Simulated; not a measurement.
Input of the run:

```
crystal:
  lattice:
    - [3.318, 0.0, 0.0]
    - [0.0, 3.318, 0.0]
    - [0.0, 0.0, 3.318]
  atoms:
    - { symbol: Zr, position: [0.5, 0.5, 0.5] }
    - { symbol: Ir, position: [0.0, 0.0, 0.0] }
kpoints:
  mp_grid: { grid: [12, 12, 12] }
  band_path:
    path:
      - [0.0, 0.0, 0.0]
      - [0.0, 0.5, 0.0]
      - [0.5, 0.5, 0.0]
      - [0.0, 0.0, 0.0]
      - [0.5, 0.5, 0.5]
      - [0.0, 0.5, 0.0]
      - [0.5, 0.5, 0.5]
      - [0.5, 0.5, 0.0]
    npoints: 8
scf:
  occupations: { method: fermi_dirac, width: 0.03 }
hamiltonian:
  xc: pbe
  pseudopotentials: { kind: all_electron, datasets: crystal }
output:
  forces: true
  stress: true
  eigenvalues: true
  efg: { contact_densities: true }
```

What does the calculation give for the electronic structure? The path is Γ–X–M–Γ–R–X–R–M.

A metal: 2 bands cross the Fermi level along this path. Bands cross the Fermi level on Γ–X, X–M, Γ–R, R–X, X–R and R–M, and not on M–Γ. At R the nearest levels lie 0.62 eV below and 2.76 eV above the Fermi level.

Spin-orbit coupling is left out, which matters for Ir.

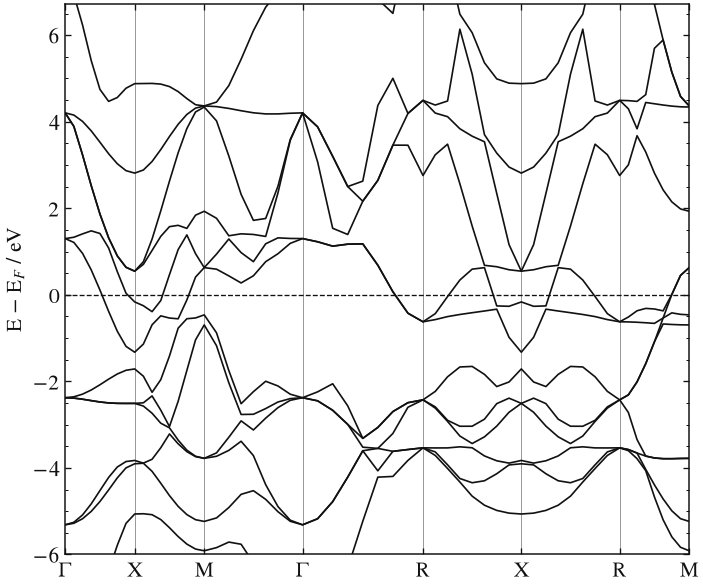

Band structure. Energies are counted from the Fermi level. The path runs straight from each named point to the next.

Time and hardware: the calculation behind this (2 atoms in its input) took 29 s on one thread (processor not recorded). The program was a development build.
